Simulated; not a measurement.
# Run report: La3Hg6F, geometry relaxation (part 1 of 3)

La3Hg6F (slab, 10 atoms in the cell), computed with DFT PBE, scalar-relativistic, plane waves, PAW, no spin polarisation.

The structure derives from an entry of the Crystallography Open Database. The input holds or restrains some coordinates. Forces given for the steps count only the free coordinates. It belongs to a series of runs on one base structure; here: F over the place (0/4, 2/4) of the surface cell, its height relaxed. Figures and captions count atoms from 1; the log counts them from 0 in places.

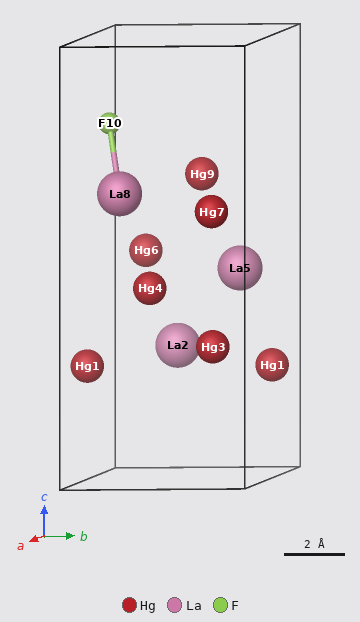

Figure 1. The input geometry (ball-and-stick view of the cell of the calculation, with the vacuum cut short, seen slightly off an axis; atoms are numbered from 1 in the order of the input). An atom can appear more than once, as a periodic image.

The input:
```yaml
crystal:
  lattice:
    - [5.0975928362, 0.0, 0.0]
    - [-2.5487964181, 5.6891591591, 0.0]
    - [0.0, 0.0, 25.4974550954]
  atoms:
    - { symbol: Hg, position: [0.4991074048, 0.9982148097, 0.3333666034] }
    - { symbol: La, position: [0.1989314521, 0.3978629042, 0.3515695805] }
    - { symbol: Hg, position: [0.8987554993, 0.7975109986, 0.3697725578] }
    - { symbol: Hg, position: [0.698038857, 0.3960777139, 0.4425774224] }
    - { symbol: La, position: [0.3975825888, 0.7939582209, 0.4602100592] }
    - { symbol: Hg, position: [0.0975947961, 0.1944524778, 0.4759415173] }
    - { symbol: Hg, position: [0.8967947963, 0.7893877201, 0.5505352838] }
    - { symbol: La, position: [0.6031426696, 0.2042494969, 0.5666337872] }
    - { symbol: Hg, position: [0.2777493702, 0.5514323673, 0.5832261276] }
    - { symbol: F, position: [0.2777493702, 1.0514323673, 0.6514682323] }
basis:
  ecutwfc: 420
kpoints:
  mp_grid: { grid: [6, 5, 1] }
hamiltonian:
  xc: pbe
scf:
  occupations: { method: gaussian, width: 0.1 }
output:
  forces: true
  eigenvalues: true
  write_density: true
  write_potential: true
  elf: true
  volumetric_format: npy
relax:
  adjacent_minimum: "off"
  f_tol: 0.02
  max_steps: 25
  constraints: [{ sites: [0, 1, 2, 3, 4, 5, 6, 7, 8] }, { site: 9, fix: xy }]
efield:
  axis: 3
  dipole_correction: true
  ramp_width: 0.04
```

Run as:
```bash
dft run input.yaml --threads 4 --pin off --max-ram 10240MiB --backend cpu --events-out ev --progress --plain --runs-dir out
```

Log:
```
Engine: dft, aarch64-unknown-linux-gnu
Pseudopotentials: kind: paw
Pseudopotential: Hg, paw, valence charge 20, recommended cutoff 420 eV (normal), Hg.paw
Pseudopotential: La, paw, valence charge 11, recommended cutoff 420 eV (normal), La.paw
Pseudopotential: F, paw, valence charge 7, recommended cutoff 420 eV (normal), F.paw
Functional definition: PBE
  parameter kappa = 0.804
  parameter beta = 0.06672455060314922
  exchange = pbe_x(kappa = kappa, mu = beta*pi^2/3)
  correlation = pbe_c(beta = beta)
Crystal: 10 atoms, lattice volume = 739.452 Å³
Basis set: ecut = 420 eV, 14499 PW (Γ), exchange–correlation on 72×90×360 points (8 copies of the dense FFT grid, shifted against one another)
Bands: 96, of which v1, the nominal top of the filled ones, is band 80 counted from 1 (79 counted from 0)
Symmetry: 1 space group operations
Space group: P1 (ITA 1), of the structure as read, at distance tolerance 9.0e-5 Å
k-points: 16 of 30 (time reversal used)
Non-local potential: Hg, projectors of the file, l = 0: 3, l = 1: 2, l = 2: 2, l = 3: 1
Non-local potential: La, projectors of the file, l = 0: 3, l = 1: 2, l = 2: 2, l = 3: 3
Non-local potential: F, projectors of the file, l = 0: 2, l = 1: 2, l = 2: 1
PAW form: soft (Blöchl's): semilocal exchange-correlation on the pseudo side does not see the compensation charge
PAW one-centre angular grid: Hg, 590 points (default); XC on 64 Gauss nodes
PAW one-centre angular grid: La, 590 points (default); XC on 64 Gauss nodes
PAW one-centre angular grid: F, 110 points (default); XC on 64 Gauss nodes
Initial density: superposition of atomic densities (neutral atoms: chi_scale 0, normalization atom), corrected by the library's trained network
Initial wavefunctions: pseudopotential atomic-orbital guess
Functional: x = pbe(κ = 0.804, μ = 0.2195149727645171), c = pbe(β = 0.06672455060314922)
SCF iter   1: F=—  HF=-102442.109820 eV  |F-HF|=—  |Δ(HF+E_count)|=         —  Δρ=2.36e-3  dr2=9.70e-2  ethr=1.77e-3  p=-0.492 e·Å  D=-1.20e-1 V/Å  ΔV_dip=3.07 eV  dr2_dipole=6.28e-3  V_vac-E_F(+/−)=6.47/3.41 eV  ⟨swp⟩=9.2  Hψ=7014  notcnv=0
efield: sawtooth ramp at fractional position 0.9724 (placed from the atoms, in the widest stretch of the axis that holds none; the zero of the levels goes with the place), width 0.0400; the density the first Hamiltonian is built on has a dipole p = -0.492 e·Å; the dipole correction subtracts the counter field D = -1.20e-1 V/Å, which shifts the + side's vacuum level by +3.07 eV against the − side's; the planar-averaged density in the ramp window peaks in size at 3.9e-6 e/Å³
preconditioner: auto → LDOS  [metal: Δε(μ)=0.018 eV  Ē_g=9.032 eV  σ=0.100 eV  W_gap=0.10  n_scr=110 (ndim 8)  ℏωp=14.1 eV  f_vac=0.610  D(μ)=11.76/eV (n_scr^D=70)  β→1.0]
SCF iter   2: F=—  HF=-102442.111950 eV  |F-HF|=—  |Δ(HF+E_count)|=   2.13e-3  Δρ=1.50e-3  dr2=2.74e-2  ethr=6.06e-5  p=-0.476 e·Å  D=-1.17e-1 V/Å  ΔV_dip=2.97 eV  dr2_dipole=2.21e-4  V_vac-E_F(+/−)=6.36/3.39 eV  ⟨swp⟩=3.6  Hψ=3707  notcnv=0  defer=118
SCF iter   3: F=—  HF=-102442.108573 eV  |F-HF|=—  |Δ(HF+E_count)|=   3.38e-3  Δρ=7.34e-4  dr2=8.65e-3  ethr=1.71e-5  p=-0.474 e·Å  D=-1.16e-1 V/Å  ΔV_dip=2.96 eV  dr2_dipole=1.65e-4  V_vac-E_F(+/−)=6.36/3.40 eV  ⟨swp⟩=2.4  Hψ=2550  notcnv=0  defer=118
SCF iter   4: F=—  HF=-102442.107423 eV  |F-HF|=—  |Δ(HF+E_count)|=   1.15e-3  Δρ=3.31e-4  dr2=1.86e-3  ethr=5.41e-6  p=-0.469 e·Å  D=-1.15e-1 V/Å  ΔV_dip=2.93 eV  dr2_dipole=2.00e-5  V_vac-E_F(+/−)=6.34/3.41 eV  ⟨swp⟩=2.0  Hψ=2078  notcnv=0  defer=59
SCF iter   5: F=—  HF=-102442.107213 eV  |F-HF|=—  |Δ(HF+E_count)|=   2.09e-4  Δρ=1.39e-4  dr2=3.32e-4  ethr=1.16e-6  p=-0.467 e·Å  D=-1.14e-1 V/Å  ΔV_dip=2.91 eV  dr2_dipole=1.20e-6  V_vac-E_F(+/−)=6.33/3.41 eV  ⟨swp⟩=2.2  Hψ=2293  notcnv=0  defer=59
SCF iter   6: F=—  HF=-102442.107172 eV  |F-HF|=—  |Δ(HF+E_count)|=   4.16e-5  Δρ=5.03e-5  dr2=4.63e-5  ethr=2.08e-7  p=-0.466 e·Å  D=-1.14e-1 V/Å  ΔV_dip=2.91 eV  dr2_dipole=2.25e-6  V_vac-E_F(+/−)=6.32/3.42 eV  ⟨swp⟩=2.4  Hψ=2306  notcnv=0  defer=59
SCF iter   7: F=—  HF=-102442.107175 eV  |F-HF|=—  |Δ(HF+E_count)|=   3.09e-6  Δρ=2.35e-5  dr2=1.00e-5  ethr=2.89e-8  p=-0.466 e·Å  D=-1.14e-1 V/Å  ΔV_dip=2.91 eV  dr2_dipole=3.90e-9  V_vac-E_F(+/−)=6.33/3.42 eV  ⟨swp⟩=2.1  Hψ=2368  notcnv=0  defer=59
SCF iter   8: F=-102442.107174 eV  HF=-102442.107175 eV  |F-HF|=1.90e-6  |Δ(HF+E_count)|=   5.85e-7  Δρ=1.10e-5  dr2=3.06e-6  ethr=6.25e-9  p=-0.466 e·Å  D=-1.14e-1 V/Å  ΔV_dip=2.91 eV  dr2_dipole=7.64e-9  V_vac-E_F(+/−)=6.33/3.42 eV  ⟨swp⟩=27.3  Hψ=18499  notcnv=0
SCF 1 converged in 8 iterations: F = -102442.107174 eV  dr2 = 3.06e-6
  greatest PAW one-centre occupation: 1.000 electrons in one spin orbital (limit 2), on the Hg atom at site 5 (counted from 0), in its partial waves of l = 0
relax step   1: F+E_penalty+E_count = -102442.10717357 eV  Δ(F+E_penalty+E_count) = +0.000e0 eV  max|allowed force component| = 2.281e0 eV/Å  Δτ_max = 0.0000 Å  (8 SCF iters, dr2 threshold 1.00e-5 eV, accepted)
Initial density: handed on by an earlier stage of this run
Initial wavefunctions: those handed on with the density
iter 1 solved again at ethr=7.94e-5 eV; its pass at ethr=3.10e-3 eV (dr2=1.27e-1 eV) is discarded
SCF iter   1: F=—  HF=-102442.569203 eV  |F-HF|=—  |Δ(HF+E_count)|=         —  Δρ=3.11e-3  dr2=1.29e-1  ethr=7.94e-5  p=-0.466 e·Å  D=-1.14e-1 V/Å  ΔV_dip=2.91 eV  dr2_dipole=1.75e-2  V_vac-E_F(+/−)=6.32/3.41 eV  ⟨swp⟩=2.0  Hψ=4786  notcnv=0  defer=93
efield: sawtooth ramp at fractional position 0.9724 (handed on by an earlier solve), width 0.0400; the density the first Hamiltonian is built on has a dipole p = -0.466 e·Å; the dipole correction subtracts the counter field D = -1.14e-1 V/Å, which shifts the + side's vacuum level by +2.91 eV against the − side's; the planar-averaged density in the ramp window peaks in size at 4.4e-6 e/Å³
preconditioner: auto → LDOS  [metal: Δε(μ)=0.029 eV  Ē_g=9.051 eV  σ=0.100 eV  W_gap=0.16  n_scr=110 (ndim 8)  ℏωp=14.1 eV  f_vac=0.612  D(μ)=11.83/eV (n_scr^D=70)  β→1.0]
SCF iter   2: F=—  HF=-102442.529761 eV  |F-HF|=—  |Δ(HF+E_count)|=   3.94e-2  Δρ=1.34e-3  dr2=1.77e-2  ethr=7.94e-5  p=-0.355 e·Å  D=-8.69e-2 V/Å  ΔV_dip=2.21 eV  dr2_dipole=6.20e-6  V_vac-E_F(+/−)=5.63/3.42 eV  ⟨swp⟩=3.1  Hψ=2508  notcnv=0  defer=93
SCF iter   3: F=—  HF=-102442.524282 eV  |F-HF|=—  |Δ(HF+E_count)|=   5.48e-3  Δρ=3.89e-4  dr2=1.49e-3  ethr=1.11e-5  p=-0.370 e·Å  D=-9.06e-2 V/Å  ΔV_dip=2.31 eV  dr2_dipole=6.82e-6  V_vac-E_F(+/−)=5.73/3.42 eV  ⟨swp⟩=2.9  Hψ=2703  notcnv=0  defer=91
SCF iter   4: F=—  HF=-102442.523999 eV  |F-HF|=—  |Δ(HF+E_count)|=   2.82e-4  Δρ=1.20e-4  dr2=1.43e-4  ethr=9.33e-7  p=-0.367 e·Å  D=-8.98e-2 V/Å  ΔV_dip=2.29 eV  dr2_dipole=8.14e-8  V_vac-E_F(+/−)=5.71/3.42 eV  ⟨swp⟩=2.2  Hψ=2328  notcnv=0  defer=91
SCF iter   5: F=-102442.523967 eV  HF=-102442.524003 eV  |F-HF|=3.61e-5  |Δ(HF+E_count)|=   3.93e-6  Δρ=5.16e-5  dr2=5.42e-5  ethr=6.25e-8  p=-0.365 e·Å  D=-8.94e-2 V/Å  ΔV_dip=2.28 eV  dr2_dipole=2.18e-6  V_vac-E_F(+/−)=5.70/3.42 eV  ⟨swp⟩=26.0  Hψ=18190  notcnv=0
SCF 2 converged in 5 iterations: F = -102442.523967 eV  dr2 = 5.42e-5
relax step   2: F+E_penalty+E_count = -102442.52396721 eV  Δ(F+E_penalty+E_count) = -4.168e-1 eV  max|allowed force component| = 1.956e0 eV/Å  Δτ_max = 0.1950 Å  (5 SCF iters, dr2 threshold 1.00e-4 eV, accepted)
SCF iter   1: F=—  HF=-102442.900644 eV  |F-HF|=—  |Δ(HF+E_count)|=         —  Δρ=3.05e-3  dr2=1.45e-1  ethr=8.03e-4  p=-0.365 e·Å  D=-8.94e-2 V/Å  ΔV_dip=2.28 eV  dr2_dipole=2.18e-2  V_vac-E_F(+/−)=5.69/3.41 eV  ⟨swp⟩=3.9  Hψ=3010  notcnv=0  defer=88
efield: sawtooth ramp at fractional position 0.9724 (handed on by an earlier solve), width 0.0400; the density the first Hamiltonian is built on has a dipole p = -0.365 e·Å; the dipole correction subtracts the counter field D = -8.94e-2 V/Å, which shifts the + side's vacuum level by +2.28 eV against the − side's; the planar-averaged density in the ramp window peaks in size at 4.4e-6 e/Å³
preconditioner: auto → LDOS  [metal: Δε(μ)=0.029 eV  Ē_g=9.119 eV  σ=0.100 eV  W_gap=0.16  n_scr=110 (ndim 8)  ℏωp=14.1 eV  f_vac=0.614  D(μ)=11.58/eV (n_scr^D=70)  β→1.0]
SCF iter   2: F=—  HF=-102442.855638 eV  |F-HF|=—  |Δ(HF+E_count)|=   4.50e-2  Δρ=1.48e-3  dr2=1.95e-2  ethr=9.05e-5  p=-0.261 e·Å  D=-6.40e-2 V/Å  ΔV_dip=1.63 eV  dr2_dipole=5.58e-5  V_vac-E_F(+/−)=5.05/3.42 eV  ⟨swp⟩=3.0  Hψ=2740  notcnv=0  defer=89
SCF iter   3: F=—  HF=-102442.850055 eV  |F-HF|=—  |Δ(HF+E_count)|=   5.58e-3  Δρ=5.42e-4  dr2=2.70e-3  ethr=1.22e-5  p=-0.272 e·Å  D=-6.66e-2 V/Å  ΔV_dip=1.70 eV  dr2_dipole=1.72e-6  V_vac-E_F(+/−)=5.11/3.42 eV  ⟨swp⟩=2.0  Hψ=2397  notcnv=0  defer=89
SCF iter   4: F=—  HF=-102442.849565 eV  |F-HF|=—  |Δ(HF+E_count)|=   4.90e-4  Δρ=1.38e-4  dr2=2.85e-4  ethr=1.69e-6  p=-0.269 e·Å  D=-6.58e-2 V/Å  ΔV_dip=1.68 eV  dr2_dipole=1.04e-5  V_vac-E_F(+/−)=5.09/3.41 eV  ⟨swp⟩=2.8  Hψ=2411  notcnv=0  defer=89
SCF iter   5: F=—  HF=-102442.849578 eV  |F-HF|=—  |Δ(HF+E_count)|=   1.23e-5  Δρ=8.27e-5  dr2=1.28e-4  ethr=1.78e-7  p=-0.267 e·Å  D=-6.53e-2 V/Å  ΔV_dip=1.67 eV  dr2_dipole=9.16e-6  V_vac-E_F(+/−)=5.08/3.41 eV  ⟨swp⟩=2.5  Hψ=2313  notcnv=0  defer=89
SCF iter   6: F=-102442.849554 eV  HF=-102442.849577 eV  |F-HF|=2.35e-5  |Δ(HF+E_count)|=   9.46e-8  Δρ=4.86e-5  dr2=3.75e-5  ethr=6.25e-8  p=-0.266 e·Å  D=-6.52e-2 V/Å  ΔV_dip=1.66 eV  dr2_dipole=1.49e-6  V_vac-E_F(+/−)=5.08/3.41 eV  ⟨swp⟩=25.2  Hψ=17849  notcnv=0
SCF 3 converged in 6 iterations: F = -102442.849554 eV  dr2 = 3.75e-5
relax step   3: F+E_penalty+E_count = -102442.84955391 eV  Δ(F+E_penalty+E_count) = -3.256e-1 eV  max|allowed force component| = 1.329e0 eV/Å  Δτ_max = 0.1950 Å  (6 SCF iters, dr2 threshold 1.00e-4 eV, accepted)
```

Cost: the PBE relaxation behind this (10 atoms in its input) took 3.7 min of wall time on 4 threads of Arm Neoverse V2, with a peak memory of 2.2 GiB. The host was shared, so the time is rough. The program was a development build.
